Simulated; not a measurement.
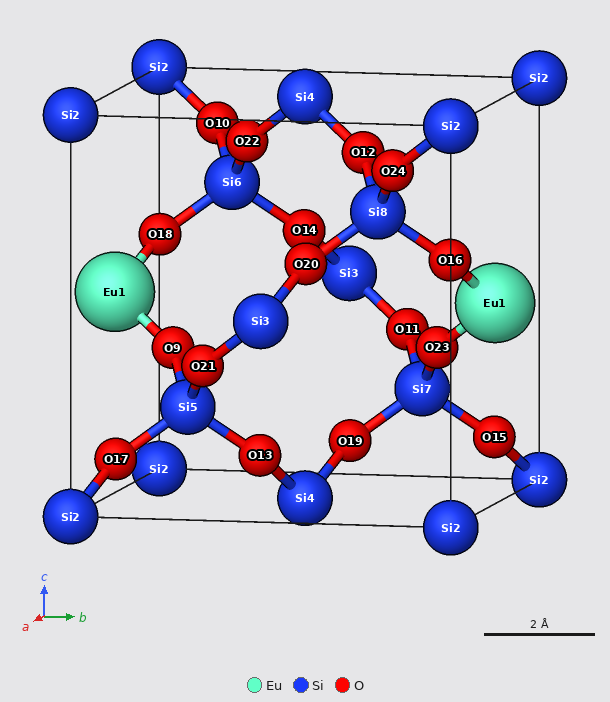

Fig. 1: The input geometry (ball-and-stick view of the cell of the calculation, seen slightly off an axis; atoms are numbered from 1 in the order of the input). An atom can appear more than once, as a periodic image. Near neighbours in the periodic cell (some may lie outside the picture): Eu has 4 O at 1.63 Å; Si has 4 O at 1.63 Å; O has 1 Eu at 1.63 Å and 1 Si at 1.63 Å; O has 2 Si at 1.63 Å.

Single-point calculation, with input and output: EuSi₇O₁₆ (part 1 of 2)

The run: single-point calculation of EuSi₇O₁₆ (defect cell, 24 atoms in the cell). Method and program: DFT PBE+U, scalar-relativistic, plane waves, PAW, Ueff = 6 eV on Eu f, spin-polarised.

The structure derives from a Materials Project entry. It belongs to a series of runs on one base structure; here: search for the state of the open shells. Figures and captions count atoms from 1; the log counts them from 0 in places.

### Input file
```yaml
crystal:
  lattice:
    - [-5.0262973975, 5.0262973975, 0.0]
    - [5.0262973975, 5.0262973975, 0.0]
    - [0.0, 0.0, -7.3717410235]
  atoms:
    - { symbol: Eu, position: [0.5, 0.0, 0.5], spin: 6.0 }
    - { symbol: Si, position: [1.0, 0.0, 0.0] }
    - { symbol: Si, position: [1.0, 0.5, 0.5] }
    - { symbol: Si, position: [0.5, 0.5, 0.0] }
    - { symbol: Si, position: [0.75, 0.25, 0.25] }
    - { symbol: Si, position: [0.25, 0.25, 0.75] }
    - { symbol: Si, position: [0.25, 0.75, 0.25] }
    - { symbol: Si, position: [0.75, 0.75, 0.75] }
    - { symbol: O, position: [0.5787606955, 0.1712393045, 0.375] }
    - { symbol: O, position: [0.0787606955, 0.1712393045, 0.875] }
    - { symbol: O, position: [0.0787606955, 0.6712393045, 0.375] }
    - { symbol: O, position: [0.5787606955, 0.6712393045, 0.875] }
    - { symbol: O, position: [0.6712393045, 0.4212393045, 0.125] }
    - { symbol: O, position: [0.1712393045, 0.4212393045, 0.625] }
    - { symbol: O, position: [0.1712393045, 0.9212393045, 0.125] }
    - { symbol: O, position: [0.6712393045, 0.9212393045, 0.625] }
    - { symbol: O, position: [0.8287606955, 0.0787606955, 0.125] }
    - { symbol: O, position: [0.3287606955, 0.0787606955, 0.625] }
    - { symbol: O, position: [0.3287606955, 0.5787606955, 0.125] }
    - { symbol: O, position: [0.8287606955, 0.5787606955, 0.625] }
    - { symbol: O, position: [0.9212393045, 0.3287606955, 0.375] }
    - { symbol: O, position: [0.4212393045, 0.3287606955, 0.875] }
    - { symbol: O, position: [0.4212393045, 0.8287606955, 0.375] }
    - { symbol: O, position: [0.9212393045, 0.8287606955, 0.875] }
  host:
    lattice:
      - [-2.5131486988, 2.5131486988, 3.6858705117]
      - [2.5131486988, -2.5131486988, 3.6858705117]
      - [2.5131486988, 2.5131486988, -3.6858705117]
    atoms:
      - { symbol: Si, position: [0.0, 0.0, 0.0] }
      - { symbol: Si, position: [0.75, 0.25, 0.5] }
      - { symbol: O, position: [0.375, 0.217478609, 0.342478609] }
      - { symbol: O, position: [0.967478609, 0.625, 0.842478609] }
      - { symbol: O, position: [0.782521391, 0.125, 0.157521391] }
      - { symbol: O, position: [0.875, 0.032521391, 0.657521391] }
basis:
  ecutwfc: 420
  xc_grid: 2
kpoints:
  mp_grid: { grid: [1, 1, 1], shift: [0.0, 0.0, 0.0] }
hamiltonian:
  xc: pbe
  hubbard: { sites: [{ species: Eu, l: f, u_eff: 6.0 }] }
scf:
  occupations: { method: gaussian, width: 0.02 }
output:
  forces: true
  stress: false
  eigenvalues: true
  populations: true
  hubbard: { sites: [{ species: Eu, l: f }] }
magnetization:
  spin_polarized: true
```

Hardware: 8 threads of Arm Neoverse V1, 24 GiB of memory available, shared host.

Command:
```bash
dft run input.yaml --threads 8 --pin off --max-ram 16384MiB --backend cpu --events-out ev --progress --plain --runs-dir out
```

### What the program printed
```
Eu: projections on atomic orbitals take those of the free atom [Kr 4d10] 4f7 5s2 5p6 5d0 6s2, of charge +0.00 (hamiltonian.pseudopotentials.projection_atoms); the dataset's partial waves leave at most 1.0e-3 of an orbital's norm unspanned inside its sphere
Si: projections on atomic orbitals take those of the free atom [Ne] 3s2 3p2, of charge +0.00 (hamiltonian.pseudopotentials.projection_atoms); the dataset's partial waves leave at most 6.1e-8 of an orbital's norm unspanned inside its sphere
O: projections on atomic orbitals take those of the free atom [He] 2s2 2p4, of charge +0.00 (hamiltonian.pseudopotentials.projection_atoms); the dataset's partial waves leave at most 1.9e-8 of an orbital's norm unspanned inside its sphere
Engine: dft, aarch64-unknown-linux-gnu
Pseudopotentials: kind: paw
Pseudopotential: Eu, paw, valence charge 17, recommended cutoff 420 eV (normal), Eu.paw
Pseudopotential: Si, paw, valence charge 4, recommended cutoff 420 eV (normal), Si.paw
Pseudopotential: O, paw, valence charge 6, recommended cutoff 420 eV (normal), O.paw
Functional definition: PBE
  parameter kappa = 0.804
  parameter beta = 0.06672455060314922
  exchange = pbe_x(kappa = kappa, mu = beta*pi^2/3)
  correlation = pbe_c(beta = beta)
Crystal: 24 atoms, lattice volume = 372.474 Å³
Basis set: ecut = 420 eV, 7285 PW (Γ), exchange–correlation on 96×96×100 points (8 copies of the dense FFT grid, shifted against one another)
Bands: 98, of which v1, the nominal top of the filled ones, is band 71 counted from 1 (70 counted from 0)
Symmetry: 4 space group operations
Space group: P-4 (ITA 81), of the structure as read, at distance tolerance 7.2e-5 Å
Magnetic group: BNS 81.33 (UNI 693), of the structure as read, at distance tolerance 7.2e-5 Å
k-points: 1
Non-local potential: Eu, projectors of the file, l = 0: 3, l = 1: 2, l = 2: 2, l = 3: 3
Non-local potential: Si, projectors of the file, l = 0: 2, l = 1: 2, l = 2: 2
Non-local potential: O, projectors of the file, l = 0: 2, l = 1: 2, l = 2: 1
PAW form: soft (Blöchl's): semilocal exchange-correlation on the pseudo side does not see the compensation charge
PAW one-centre angular grid: Eu, 590 points (default); XC on 64 Gauss nodes
PAW one-centre angular grid: Si, 110 points (default); XC on 64 Gauss nodes
PAW one-centre angular grid: O, 110 points (default); XC on 64 Gauss nodes
Initial density: superposition of atomic densities (chi_scale 0.1, normalization cell, long waves kept (reshape's long-wave potential 0.19 eV rms))
Starting moments: Σ|m| = 6 μB on 1 of 24 sites
Initial wavefunctions: pseudopotential atomic-orbital guess
Functional: x = pbe(κ = 0.804, μ = 0.2195149727645171), c = pbe(β = 0.06672455060314922)
SCF iter   1: F=—  HF=-22315.879860 eV  |F-HF|=—  |Δ(HF+E_count)|=         —  Δρ=1.09e-1 (↑7.72e-2 ↓1.09e-1)  dr2=6.25e1  dr2_m=1.38e1  M=5.000 μB ∫|m|=5.824 μB  β_m=1.00  ethr=3.10e-3  ⟨swp⟩=6.0  Hψ=863  notcnv=0  defer=14
preconditioner: auto → Kerker (q_TF=auto, 2.320 Å⁻¹)  [metal: Δε(μ)=0.000 eV  Ē_g=16.651 eV  σ=0.020 eV  W_gap=0.00  n_scr=80 (ndim 8)  ℏωp=22.2 eV  f_vac=0.148  D(μ)=56.42/eV (n_scr^D=920)]
spin=Collinear: Kerker preconditioning applied to the charge; magnetization (m = ρ↑ − ρ↓) channel mixes plain (no charge-response kernel on spin).
SCF iter   2: F=—  HF=-22300.054499 eV  |F-HF|=—  |Δ(HF+E_count)|=    1.58e1  Δρ=5.60e-2 (↑5.60e-2 ↓3.63e-2)  dr2=2.30e1  dr2_m=3.36e0  M=7.000 μB ∫|m|=7.155 μB  β_m=1.00  ethr=3.10e-3  ⟨swp⟩=3.0  Hψ=400  notcnv=0  defer=38
preconditioner: auto → Resta (q_TF=auto, 2.320 Å⁻¹)  ε∞=2.9  [insulator: Δε(μ)=0.105 eV  Ē_g=16.195 eV  σ=0.020 eV  W_gap=1.00  n_scr=80 (ndim 8)  ℏωp=22.4 eV  f_vac=0.145  D(μ)=0.09/eV (n_scr^D=0)  ε∞_Penn≈2.9]
spin=Collinear: Resta preconditioning applied to the charge; magnetization (m = ρ↑ − ρ↓) channel mixes plain (no charge-response kernel on spin).
SCF iter   3: F=—  HF=-22297.083063 eV  |F-HF|=—  |Δ(HF+E_count)|=    2.97e0  Δρ=5.36e-2 (↑5.36e-2 ↓2.58e-2)  dr2=1.26e1  dr2_m=2.07e0  M=5.000 μB ∫|m|=5.420 μB  β_m=0.30  ethr=3.10e-3  ⟨swp⟩=5.0  Hψ=510  notcnv=0  defer=38
SCF iter   4: F=—  HF=-22298.083732 eV  |F-HF|=—  |Δ(HF+E_count)|=    1.00e0  Δρ=2.84e-2 (↑2.84e-2 ↓1.64e-2)  dr2=3.14e0  dr2_m=6.12e-1  M=5.000 μB ∫|m|=5.663 μB  β_m=0.30  ethr=3.10e-3  ⟨swp⟩=3.0  Hψ=362  notcnv=0  defer=38
SCF iter   5: F=—  HF=-22301.403616 eV  |F-HF|=—  |Δ(HF+E_count)|=    3.32e0  Δρ=4.84e-2 (↑4.84e-2 ↓1.61e-2)  dr2=1.07e1  dr2_m=1.46e0  M=7.000 μB ∫|m|=7.146 μB  β_m=1.00  ethr=2.22e-3  ⟨swp⟩=5.5  Hψ=498  notcnv=0  defer=37
SCF iter   6: F=—  HF=-22300.213982 eV  |F-HF|=—  |Δ(HF+E_count)|=    1.19e0  Δρ=2.75e-2 (↑2.75e-2 ↓7.03e-3)  dr2=1.74e0  dr2_m=7.39e-1  M=7.000 μB ∫|m|=7.068 μB  β_m=1.00  ethr=2.22e-3  ⟨swp⟩=6.0  Hψ=484  notcnv=0  defer=39
SCF iter   7: F=—  HF=-22300.358368 eV  |F-HF|=—  |Δ(HF+E_count)|=   1.44e-1  Δρ=2.87e-2 (↑2.87e-2 ↓1.52e-2)  dr2=2.51e0  dr2_m=1.07e0  M=5.000 μB ∫|m|=5.576 μB  β_m=0.30  ethr=1.24e-3  ⟨swp⟩=3.0  Hψ=465  notcnv=0  defer=38
SCF iter   8: F=—  HF=-22300.521220 eV  |F-HF|=—  |Δ(HF+E_count)|=   1.63e-1  Δρ=2.19e-2 (↑2.19e-2 ↓1.20e-2)  dr2=1.81e0  dr2_m=5.19e-1  M=5.000 μB ∫|m|=5.589 μB  β_m=1.00  ethr=1.24e-3  ⟨swp⟩=2.5  Hψ=204  notcnv=0  defer=38
SCF iter   9: F=—  HF=-22300.477153 eV  |F-HF|=—  |Δ(HF+E_count)|=   4.41e-2  Δρ=7.88e-3 (↑5.26e-3 ↓7.88e-3)  dr2=5.71e-2  dr2_m=1.14e-1  M=5.000 μB ∫|m|=5.938 μB  β_m=1.00  ethr=1.24e-3  ⟨swp⟩=3.5  Hψ=338  notcnv=0  defer=35
SCF iter  10: F=—  HF=-22300.492556 eV  |F-HF|=—  |Δ(HF+E_count)|=   1.54e-2  Δρ=6.24e-3 (↑6.24e-3 ↓3.29e-3)  dr2=2.23e-1  dr2_m=1.06e-2  M=5.000 μB ∫|m|=5.854 μB  β_m=0.30  ethr=4.05e-5  ⟨swp⟩=4.5  Hψ=384  notcnv=0  defer=35
SCF iter  11: F=—  HF=-22300.479081 eV  |F-HF|=—  |Δ(HF+E_count)|=   1.35e-2  Δρ=2.95e-3 (↑2.95e-3 ↓1.36e-3)  dr2=1.22e-2  dr2_m=1.26e-2  M=5.000 μB ∫|m|=6.015 μB  β_m=1.00  ethr=4.05e-5  ⟨swp⟩=5.0  Hψ=474  notcnv=0  defer=35
SCF iter  12: F=—  HF=-22300.496966 eV  |F-HF|=—  |Δ(HF+E_count)|=   1.79e-2  Δρ=7.79e-3 (↑7.79e-3 ↓2.84e-3)  dr2=1.79e-1  dr2_m=5.67e-2  M=5.296 μB ∫|m|=6.060 μB  β_m=1.00  ethr=8.62e-6  ⟨swp⟩=2.5  Hψ=361  notcnv=0  defer=35
SCF iter  13: F=—  HF=-22300.496488 eV  |F-HF|=—  |Δ(HF+E_count)|=   4.79e-4  Δρ=2.37e-3 (↑2.37e-3 ↓2.16e-3)  dr2=1.14e-2  dr2_m=1.29e-2  M=5.000 μB ∫|m|=5.984 μB  β_m=0.30  ethr=8.62e-6  ⟨swp⟩=4.5  Hψ=353  notcnv=0  defer=35
SCF iter  14: F=—  HF=-22300.509649 eV  |F-HF|=—  |Δ(HF+E_count)|=   1.32e-2  Δρ=3.99e-3 (↑3.99e-3 ↓1.80e-3)  dr2=6.17e-2  dr2_m=1.40e-2  M=5.000 μB ∫|m|=5.934 μB  β_m=0.30  ethr=8.08e-6  ⟨swp⟩=3.0  Hψ=325  notcnv=0  defer=35
SCF iter  15: F=—  HF=-22300.505840 eV  |F-HF|=—  |Δ(HF+E_count)|=   3.81e-3  Δρ=1.09e-3 (↑9.64e-4 ↓1.09e-3)  dr2=3.82e-4  dr2_m=3.32e-3  M=5.000 μB ∫|m|=6.006 μB  β_m=0.30  ethr=8.08e-6  ⟨swp⟩=4.0  Hψ=341  notcnv=0  defer=35
Mixer restart at iter 15: flushing history
spin-set hold released at iteration 15 (site moments' squared step at or under half its running peak, from the soft ceiling on): the magnetisation degrees of freedom join the quasi-Newton model from the next iteration; the mixer history was flushed
SCF iter  16: F=—  HF=-22300.509130 eV  |F-HF|=—  |Δ(HF+E_count)|=   3.29e-3  Δρ=8.79e-4 (↑8.79e-4 ↓7.83e-4)  dr2=4.36e-4  dr2_m=2.12e-3  M=5.000 μB ∫|m|=6.014 μB  β_m=0.55  ethr=2.71e-7  ⟨swp⟩=2.5  Hψ=316  notcnv=0  defer=35
SCF iter  17: F=—  HF=-22300.518002 eV  |F-HF|=—  |Δ(HF+E_count)|=   8.87e-3  Δρ=1.87e-3 (↑1.87e-3 ↓3.77e-4)  dr2=1.64e-2  dr2_m=2.16e-3  M=5.000 μB ∫|m|=5.983 μB  β_m=0.26  ethr=2.71e-7  ⟨swp⟩=4.0  Hψ=482  notcnv=0  defer=35  recentre
SCF iter  18: F=—  HF=-22300.514828 eV  |F-HF|=—  |Δ(HF+E_count)|=   3.17e-3  Δρ=4.58e-4 (↑4.58e-4 ↓2.92e-4)  dr2=1.08e-4  dr2_m=4.22e-4  M=5.000 μB ∫|m|=6.020 μB  β_m=0.64  ethr=2.71e-7  ⟨swp⟩=3.5  Hψ=476  notcnv=0  defer=35
SCF iter  19: F=—  HF=-22300.519145 eV  |F-HF|=—  |Δ(HF+E_count)|=   4.32e-3  Δρ=2.59e-4 (↑2.59e-4 ↓1.03e-4)  dr2=3.32e-4  dr2_m=4.68e-5  M=5.000 μB ∫|m|=6.035 μB  β_m=0.84  ethr=7.69e-8  ⟨swp⟩=3.5  Hψ=442  notcnv=0  defer=35
SCF iter  20: F=—  HF=-22300.519480 eV  |F-HF|=—  |Δ(HF+E_count)|=   3.34e-4  Δρ=1.26e-4 (↑1.26e-4 ↓5.39e-5)  dr2=7.51e-5  dr2_m=9.67e-6  M=5.000 μB ∫|m|=6.033 μB  β_m=0.92  ethr=7.69e-8  ⟨swp⟩=2.5  Hψ=315  notcnv=0  defer=35
SCF iter  21: F=—  HF=-22300.519695 eV  |F-HF|=—  |Δ(HF+E_count)|=   2.15e-4  Δρ=1.15e-4 (↑1.15e-4 ↓7.50e-5)  dr2=7.93e-5  dr2_m=8.03e-6  M=5.000 μB ∫|m|=6.030 μB  β_m=0.96  ethr=5.33e-8  ⟨swp⟩=2.5  Hψ=335  notcnv=0  defer=35
SCF iter  22: F=—  HF=-22300.519925 eV  |F-HF|=—  |Δ(HF+E_count)|=   2.30e-4  Δρ=3.25e-4 (↑3.25e-4 ↓3.01e-5)  dr2=3.06e-4  dr2_m=8.11e-5  M=5.000 μB ∫|m|=6.025 μB  β_m=0.39  ethr=5.33e-8  ⟨swp⟩=3.0  Hψ=317  notcnv=0  defer=35  recentre
SCF iter  23: F=—  HF=-22300.519944 eV  |F-HF|=—  |Δ(HF+E_count)|=   1.93e-5  Δρ=8.51e-5 (↑8.51e-5 ↓3.07e-5)  dr2=2.50e-5  dr2_m=6.17e-6  M=5.000 μB ∫|m|=6.029 μB  β_m=0.76  ethr=5.33e-8  ⟨swp⟩=2.5  Hψ=318  notcnv=0  defer=35
SCF iter  24: F=—  HF=-22300.520224 eV  |F-HF|=—  |Δ(HF+E_count)|=   2.80e-4  Δρ=6.85e-5 (↑6.85e-5 ↓1.37e-5)  dr2=1.41e-5  dr2_m=4.38e-6  M=5.000 μB ∫|m|=6.028 μB  β_m=0.89  ethr=1.77e-8  ⟨swp⟩=3.5  Hψ=390  notcnv=0  defer=35
SCF iter  25: F=—  HF=-22300.520240 eV  |F-HF|=—  |Δ(HF+E_count)|=   1.57e-5  Δρ=1.62e-5 (↑1.47e-5 ↓1.62e-5)  dr2=1.95e-6  dr2_m=1.72e-7  M=5.000 μB ∫|m|=6.029 μB  β_m=0.93  ethr=1.00e-8  ⟨swp⟩=3.0  Hψ=349  notcnv=0  defer=35
SCF iter  26: F=—  HF=-22300.520241 eV  |F-HF|=—  |Δ(HF+E_count)|=   9.08e-7  Δρ=2.07e-5 (↑2.07e-5 ↓6.06e-6)  dr2=1.54e-6  dr2_m=3.29e-7  M=5.000 μB ∫|m|=6.029 μB  β_m=0.88  ethr=1.38e-9  ⟨swp⟩=2.0  Hψ=322  notcnv=0  defer=35
SCF iter  27: F=—  HF=-22300.520240 eV  |F-HF|=—  |Δ(HF+E_count)|=   1.32e-7  Δρ=1.01e-5 (↑1.01e-5 ↓2.57e-6)  dr2=3.42e-7  dr2_m=7.05e-8  M=5.000 μB ∫|m|=6.029 μB  β_m=0.89  ethr=1.09e-9  ⟨swp⟩=2.5  Hψ=294  notcnv=0  defer=35
SCF iter  28: F=-22300.520240 eV  HF=-22300.520240 eV  |F-HF|=2.93e-8  |Δ(HF+E_count)|=   3.84e-8  Δρ=2.93e-6 (↑2.93e-6 ↓9.01e-7)  dr2=2.93e-8  dr2_m=6.07e-9  M=5.000 μB ∫|m|=6.029 μB  ethr=7.09e-11  ⟨swp⟩=14.5  Hψ=1275  notcnv=0
SCF 1 converged in 28 iterations: F = -22300.520240 eV  dr2 = 2.93e-8
  greatest PAW one-centre occupation: 1.001 electrons in one spin orbital (limit 2), on the Eu atom at site 0 (counted from 0), in its partial waves of l = 0
Symmetry: 2 space group operations
Initial density: read from a saved state, or passed on in memory by an earlier SCF of this step, an earlier step, the calling program or the single point that the run made first
Starting moments: Σ|m| = 6 μB on 1 of 24 sites; this step starts from the density that it was given
SCF iter   1: F=—  HF=-22301.389879 eV  |F-HF|=—  |Δ(HF+E_count)|=         —  Δρ=2.51e-2 (↑2.51e-2 ↓2.01e-6)  dr2=1.93e0  dr2_m=5.39e-1  M=5.000 μB ∫|m|=5.306 μB  ethr=7.09e-7  ⟨swp⟩=1.0  Hψ=1652  notcnv=0
preconditioner: auto → Resta (q_TF=auto, 2.320 Å⁻¹)  ε∞=3.0  [insulator: Δε(μ)=3.034 eV  Ē_g=16.228 eV  σ=0.020 eV  W_gap=1.00  n_scr=80 (ndim 8)  ℏωp=22.7 eV  f_vac=0.278  D(μ)=0.00/eV (n_scr^D=0)  ε∞_Penn≈3.0]
spin=Collinear: Resta preconditioning applied to the charge; magnetization (m = ρ↑ − ρ↓) channel mixes plain (no charge-response kernel on spin).
SCF iter   2: F=—  HF=-22301.484080 eV  |F-HF|=—  |Δ(HF+E_count)|=         —  Δρ=1.54e-2 (↑1.54e-2 ↓5.56e-3)  dr2=2.02e0  dr2_m=9.41e-2  M=5.000 μB ∫|m|=5.828 μB  ethr=7.09e-7  ⟨swp⟩=1.0  Hψ=1276  notcnv=0
SCF iter   3: F=—  HF=-22301.174222 eV  |F-HF|=—  |Δ(HF+E_count)|=   3.10e-1  Δρ=3.14e-3 (↑3.14e-3 ↓1.26e-3)  dr2=5.75e-2  dr2_m=5.57e-3  M=5.000 μB ∫|m|=5.489 μB  ethr=7.09e-7  ⟨swp⟩=1.5  Hψ=821  notcnv=0
SCF iter   4: F=—  HF=-22301.178804 eV  |F-HF|=—  |Δ(HF+E_count)|=   4.58e-3  Δρ=2.46e-4 (↑2.46e-4 ↓2.06e-4)  dr2=6.28e-4  dr2_m=2.61e-5  M=5.000 μB ∫|m|=5.435 μB  ethr=7.09e-7  ⟨swp⟩=1.0  Hψ=615  notcnv=0
SCF iter   5: F=—  HF=-22301.179064 eV  |F-HF|=—  |Δ(HF+E_count)|=   2.60e-4  Δρ=2.65e-5 (↑2.30e-5 ↓2.65e-5)  dr2=4.38e-6  dr2_m=3.65e-7  M=5.000 μB ∫|m|=5.441 μB  ethr=4.45e-7  ⟨swp⟩=1.0  Hψ=516  notcnv=0
SCF iter   6: F=—  HF=-22301.179067 eV  |F-HF|=—  |Δ(HF+E_count)|=   2.61e-6  Δρ=6.27e-6 (↑4.42e-6 ↓6.27e-6)  dr2=2.80e-7  dr2_m=1.11e-8  M=5.000 μB ∫|m|=5.441 μB  ethr=3.11e-9  ⟨swp⟩=1.0  Hψ=541  notcnv=0
SCF iter   7: F=-22301.179067 eV  HF=-22301.179067 eV  |F-HF|=1.99e-8  |Δ(HF+E_count)|=   6.25e-8  Δρ=1.89e-6 (↑1.89e-6 ↓1.05e-6)  dr2=2.51e-8  dr2_m=1.61e-9  M=5.000 μB ∫|m|=5.441 μB  ethr=7.09e-11  ⟨swp⟩=2.0  Hψ=527  notcnv=0
SCF iter   8: F=-22301.179067 eV  HF=-22301.179067 eV  |F-HF|=2.00e-8  |Δ(HF+E_count)|=  4.37e-11  Δρ=1.90e-6 (↑1.90e-6 ↓1.06e-6)  dr2=2.53e-8  dr2_m=1.62e-9  M=5.000 μB ∫|m|=5.441 μB  ethr=1.78e-11  ⟨swp⟩=1.0  Hψ=583  notcnv=0
SCF 2 converged in 8 iterations: F = -22301.179067 eV  dr2 = 2.53e-8
  greatest PAW one-centre occupation: 0.999 electrons in one spin orbital (limit 2), on the Eu atom at site 0 (counted from 0), in its partial waves of l = 0
iter 1 solved again at ethr=3.88e-7 eV; its pass at ethr=3.10e-3 eV (dr2=5.48e-4 eV) is discarded
```

Timing: the PBE+U single point behind this (24 atoms in its input) needed 20 s of wall time on 8 threads of Arm Neoverse V1. The machine was shared, and the program was a development build.
